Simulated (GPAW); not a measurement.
## ZnS: converging an optical spectrum

Aim: the k-mesh of the sum at mesh points that the static response and the spectrum of ZnS need.

Main program and level: GPAW 26.7.0; DFT, PBE, plane-wave PAW (GPAW data sets), scalar-relativistic, RPA, optical limit.

The database entry behind the starting cell differs from later determinations by our own check (about 0.1 % short), so it need not match the best structure at ambient conditions.

## Step 1: The structure

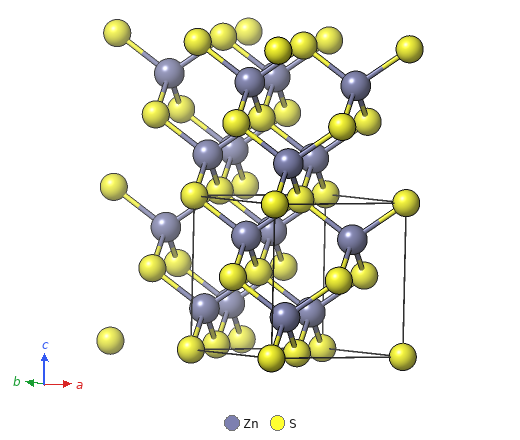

The cell as given, slightly off an axis (zinc blue, sulfur yellow). 1×2×2 cells are drawn. This picture shows the conventional cell, with its axes. Bonds to atoms that aren't drawn are left out. Some periodic images of atoms are drawn too.

## Step 2: Ground state

First the ground state: is it a metal or has it a gap?

Contents of gs.py:

```python
from ase import Atoms
from ase.dft.bandgap import bandgap
from gpaw import GPAW, PW, FermiDirac

atoms = Atoms(['Zn', 'S'],
              cell=[[0.000000000000, 2.702000000000, 2.702000000000],
                    [2.702000000000, 0.000000000000, 2.702000000000],
                    [2.702000000000, 2.702000000000, 0.000000000000]],
              scaled_positions=[[0.750000000000, 0.750000000000, 0.750000000000],
                                [0.000000000000, 0.000000000000, 0.000000000000]],
              pbc=[True, True, True])
atoms.calc = GPAW(mode=PW(550), xc='PBE', kpts={'size': (8, 8, 8), 'gamma': True},
                  occupations=FermiDirac(0.05), maxiter=150, txt='gs.txt')
print('energy (eV)', atoms.get_potential_energy())
print('Fermi level (eV)', atoms.calc.get_fermi_level())
print('valence electrons', atoms.calc.get_number_of_electrons())
print('gap (eV)', bandgap(atoms.calc, output=None)[0])
print('direct gap (eV)', bandgap(atoms.calc, direct=True, output=None)[0])
atoms.calc.write('gs.gpw')
```

The run is started by

```bash
$ OMP_NUM_THREADS=1 python gs.py
```

Numbers of over 12 decimals in the logs are rounded to 6 here.

What it wrote:

```text
__  _  _
 | _ |_)|_||  |
 |__||  | ||/\| - 26.7.0

Versions:
  Python: 3.12.14
  ASE:    3.29.0
  Numpy:  2.5.5
  Scipy:  1.18.1
  Libxc:  7.0.0

Input parameters:
  mode=PW(ecut=550.0),
  kpts=MonkhorstPack(size=(8, 8, 8), gamma=True),
  maxiter=150,
  occupations=Occupations(name='fermi-dirac', width=0.05, fixmagmom=False),
  xc=XC(name='PBE')

Diagonalizing LCAO Hamiltonian
Converting LCAO to pw mode

[...]
|          1 |        -2.562 |     2.000 |
|          2 |        -2.562 |     2.000 |
[...]
|         11 |        10.122 |     0.000 |
|         12 |        10.122 |     0.000 |

Gap: 2.105 eV
Transition (v -> c):
  (s=0, k=0, n=8, [0.00, 0.00, 0.00]) -> (s=0, k=0, n=9, [0.00, 0.00, 0.00])
No difference between direct/indirect transitions

--- standard output ---
energy (eV) -6.920834
Fermi level (eV) 4.697028
valence electrons 18.0
gap (eV) 2.104846
direct gap (eV) 2.104846
[key lines of the parts left out:]
Converged in 9 steps
Free energy:      -6.920834
dipole moment: (-14.584137, -14.584137, -14.584137)  # |e|*Ang
```

It took 10 s on 1 thread of Arm Neoverse V1, shared host; peak memory 0.14 GiB.

There is a gap, 2.10 eV on this mesh (points off the mesh can give less), so no carriers' term is needed.

## Step 3: Bands for the response

At the fixed density, many empty bands are solved on the mesh of the response, since the spectrum sums over them.

Contents of nscf.py:

```python
from ase.dft.bandgap import bandgap
from gpaw import GPAW, FermiDirac

calc = GPAW('gs.gpw').fixed_density(kpts={'size': (13, 13, 13), 'gamma': True}, nbands=39, convergence={'bands': 33},
                                    occupations=FermiDirac(0.001), txt='nscf.txt')
print('gap (eV)', bandgap(calc, output=None)[0])
print('direct gap (eV)', bandgap(calc, direct=True, output=None)[0])
print('top band over the Fermi level (eV)', min(calc.get_eigenvalues(kpt=k)[32] for k in range(len(calc.get_ibz_k_points()))) - calc.get_fermi_level())
calc.write('full.gpw', mode='all')
```

The run is started by

```bash
$ OMP_NUM_THREADS=1 python nscf.py
```

What it wrote:

```text
Diagonalizing LCAO Hamiltonian
Converting LCAO to pw mode
convergence criteria:
- Maximum integral of absolute [eigenst]ate change: 4e-08 eV^2 / valence electron
maximum number of iterations: 150

SCF iterations
|iter     |      energy | eigst |  dens |
|iter:   1||             | +3.63 |       |
|iter:   2||             | +2.45 |       |
|iter:   3||             | +1.62 |       |
[...]
|iter:  24||             | -6.90 |       |
|iter:  25||             | -7.25 |       |
|iter:  26||             | -7.64c|       |
SCF steps: 26
  __  _  _
 | _ |_)|_||  |
 |__||  | ||/\| - 26.7.0

Versions:
  Python: 3.12.14
  ASE:    3.29.0
  Numpy:  2.5.5
  Scipy:  1.18.1
  Libxc:  7.0.0

Input parameters:
  mode=PW(ecut=550.0),
  convergence={'bands': 33},
  gpts=array([21, 21, 21]),
  kpts=MonkhorstPack(size=(13, 13, 13), gamma=True),
  maxiter=150,
  nbands=39,
  occupations=Occupations(name='fermi-dirac', width=0.001, fixmagmom=False),
  parallel={},
  xc=XC(name='PBE')

--- standard output ---
gap (eV) 2.104846
direct gap (eV) 2.104846
top band over the Fermi level (eV) 32.474570
```

The job ended after 3.1 min (1 thread; peak memory 0.22 GiB).

## Step 4: Dielectric function, RPA

Transitions between filled and empty bands, summed over the zone, give the optical response, so mesh, band count and broadening shape it.

The induced potential is part of this response.

Contents of df.py:

```python
from gpaw.response.df import DielectricFunction

df = DielectricFunction('full.gpw', frequencies={'type': 'nonlinear', 'domega0': 0.03, 'omega2': 8},
                        ecut=70,
                        eta=0.12,
                        nbands=33,
                        txt='df.txt')
for direction in ['x']:
    df.get_dielectric_function(xc='RPA', direction=direction, filename=f'df_{direction}.csv')
```

The run is started by

```bash
$ OMP_NUM_THREADS=1 python df.py
```

What it wrote:

```text
Using integrator: PointIntegrator
NonLinearFrequencyDescriptor(from 0.000 to 54.352 eV, 476 points)
Nonperiodic BCs:  [False False False]
Using integrator: PointIntegrator
NonLinearFrequencyDescriptor(from 0.000 to 54.352 eV, 476 points)
Nonperiodic BCs:  [False False False]

Calculating chi0 body with:
    Ground state adapter containing:
    Number of spins: 1
    Number of kpoints: 2197
    Number of irreducible kpoints: 84
    Number of completely occupied states: 9
    Number of partially occupied states: 9

    Linear response parametrization:
    q_c: [0.0, 0.0, 0.0]
[...]
Calculating chi0 optical extensions with:
    Ground state adapter containing:
    Number of spins: 1
    Number of kpoints: 2197
    Number of irreducible kpoints: 84
    Number of completely occupied states: 9
    Number of partially occupied states: 9

    Linear response parametrization:
    Number of frequency points: 476
    Planewave cutoff: 70.0
    Number of bands: 33
    Number of planewaves: 59
    Broadening (eta): 0.12
Integrating chi0 head and wings.

Symmetries of q_c:
    Direct symmetries (Uq -> q): 24
    Indirect symmetries (TUq -> q): 24
In total 48 allowed symmetries.

84 groups of equivalent kpoints. 96.176604% reduction.

Integral kind: spectral function wings
```

Wall time 13 s (1 thread); peak memory 0.3 GiB.

The Im ε, E ∥ x has structure finer than the step of the table below, so its rows give means over 1 eV, whole bins alone (the curve runs from 0 to 14.0 eV). Peaks (eV: height): 4.6: 6.39, 5.9: 12.3, 7.6: 6.27.

Values under the direct gap are tails of Lorentzian lines. The Im ε, E ∥ x by photon energy; means over each step:

```tsv
photon energy (eV)	Im ε, E ∥ x
1	0.0478
2	0.341
3	1.40
4	3.57
5	5.41
6	9.43
7	5.49
8	5.57
9	3.82
10	2.49
11	2.18
12	1.60
13	1.36
```

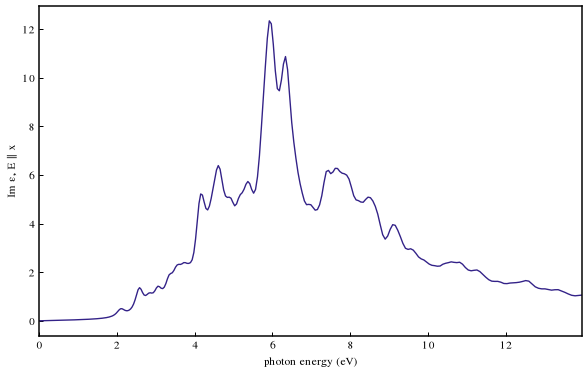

Im ε, E ∥ x against photon energy.

## Step 5: K-mesh of the sum at mesh points

A plain sum over mesh points converges slowly, because sharp features of the joint density of states are sampled at few places.

df.py is that of step 4.

Each run of this series follows a band step on its own mesh, and only the first axis is run.

```tsv
k-mesh of the sum at mesh points	electronic dielectric constant ε∞, mean over x, y and z (by symmetry where fewer were run)	against the last (%)	curve against the last (%)	time	memory (GiB)
5×5×5	6.432	+15.42	47.1	27 s	0.29
6×6×6	5.972	+7.17	31.1	41 s	0.29
8×8×8	5.666	+1.67	22.0	69 s	0.29
9×9×9	5.62	+0.86	14.8	83 s	0.29
11×11×11	5.585	+0.22	12.3	2.2 min	0.29
13×13×13	5.576	+0.06	7.9	3.3 min	0.3
15×15×15	5.574	+0.02	8.5	5 min	0.3
18×18×18	5.573	+0.00	0.0	7.6 min	0.31
```

The curve's departure is the area between Im ε of a run and of the last, over the area under the last, as far as both reach. Times are for 1 thread of Arm Neoverse V1, shared host, the bands' step included.

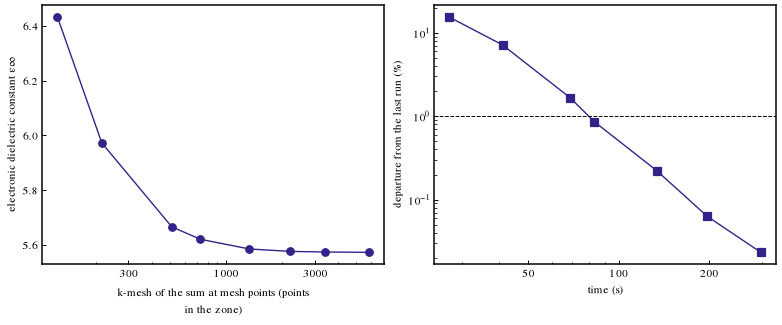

The result against the k-mesh of the sum at mesh points, and its departure from the last run against time; the dashed line marks 1 %.

The Im ε has structure finer than the step of the table below, so its rows give means over 0.5 eV, whole bins alone (the curve runs from 0 to 14.0 eV). Peaks (eV: height): 5×5×5 2.10: 5.53, 3.72: 10.7, 4.16: 10.9, 5.12: 7.74, 5.82: 25.0, 7.79: 7.90; 11×11×11 4.02: 4.85, 4.70: 6.79, 5.97: 10.5, 6.44: 10.4, 8.03: 6.67; 18×18×18 5.97: 12.1.

The runs together. The Im ε by photon energy; means over each step:

```tsv
photon energy (eV)	5×5×5	11×11×11	18×18×18
0.5	0.0397	0.0206	0.0201
1.0	0.103	0.0469	0.0450
1.5	0.318	0.0979	0.0878
2.0	2.96	0.415	0.275
2.5	0.941	0.844	0.890
3.0	0.636	1.30	1.36
3.5	4.49	1.91	1.96
4.0	7.60	3.85	3.51
4.5	2.76	5.19	5.45
5.0	4.64	5.07	5.15
5.5	9.01	6.69	6.08
6.0	14.9	9.49	11.1
6.5	3.90	9.14	7.47
7.0	2.58	4.76	5.34
7.5	5.89	5.42	5.62
8.0	4.91	5.90	5.78
8.5	4.64	4.69	4.72
9.0	3.73	3.73	3.65
9.5	3.83	3.14	3.12
10.0	3.66	2.30	2.30
10.5	2.94	2.42	2.43
11.0	2.03	2.20	2.17
11.5	1.50	1.74	1.77
12.0	1.27	1.62	1.62
12.5	0.907	1.54	1.55
13.0	1.48	1.37	1.31
13.5	1.51	1.06	1.17
```

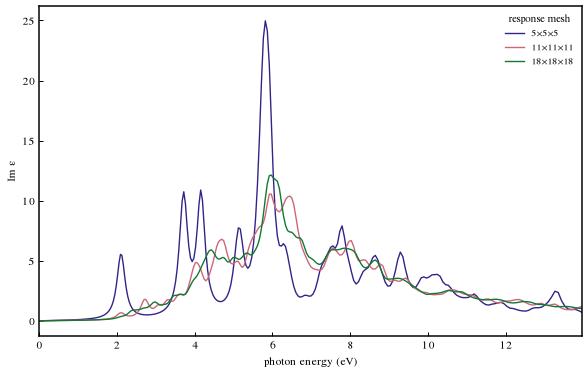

Im ε, plotted against photon energy.

From 9×9×9 on, the result stays within 1 % of the last run, at 18 % of its time. The curve still moves by 9 % between the last two runs.

## Step 6: Outcome

```yaml
k_mesh_of_the_sum_at_mesh_points: 9×9×9 (5.620, 83 s)
```

What this shows: Settings that hold the static response within 1 %: k-mesh of the sum at mesh points: 9×9×9. The cheapest run is off by 15.4 %. The other settings weren't varied here. Convergence concerns the numerics only. Excitons and phonon-assisted transitions are missing; PBE gaps are as a rule too small, which pulls the onset down and ε∞ up. The sum runs over mesh points, so small or evenly spaced maxima can still be ripples of the mesh. In this version of GPAW the matrix elements of the optical limit are incomplete, which can lower ε − 1 by up to a tenth where first-row anions or d states rule, and shift it by more in d metals.

[Machine, clock and banner lines and Python warnings are left out of the logs.]

[Logs are printed without paths, hosts, clocks, repeated set-up lines and the standing remarks that a program may print on its own settings, such as how far it seeks lower states.]

[Hosts, paths, dates, database ids (printed as entryN), source tags and the programs' standing remarks are cut or masked in the printed files.]
